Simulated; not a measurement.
# MgO: which phonons feel the volume

Periclase (MgO) in the cubic space group Fm3̄m, a = 4.161 Å. Phonons computed with LDA from force constants that density-functional perturbation theory gave on 4 × 4 × 4 wavevectors (a plane-wave cutoff of 420 eV and 12 × 12 × 12 k-points).

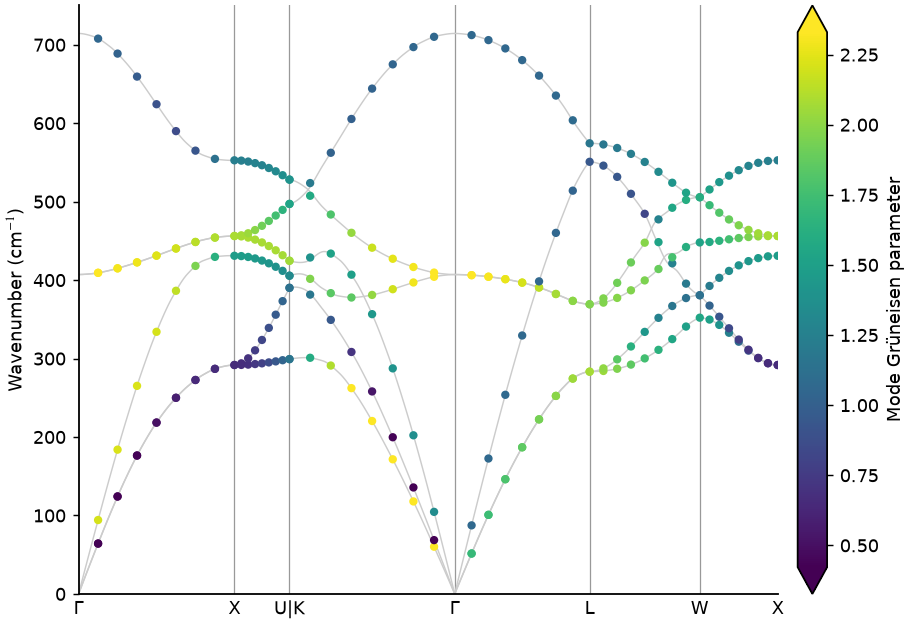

The Grüneisen parameter of a mode, −d ln ω / d ln V, tells how its frequency responds to a change of volume; here it comes from phonons at 98.5 and 101.5 % of the volume. Apart from Γ itself it runs on this path from 0.39 (between Γ and X, about 13 % of the way from Γ, 64.2 cm⁻¹) to 2.61 (between Γ and K, about 37 % of the way from Γ, 172 cm⁻¹). All the modes shown soften when the crystal expands.

Cost of the run (DFPT phonons, LDA, MgO, 2 atoms, k-mesh 12×12×12, cutoff 420 eV, q-mesh 4×4×4): 34 s of wall time on 8 threads of Arm Neoverse V2, shared host.
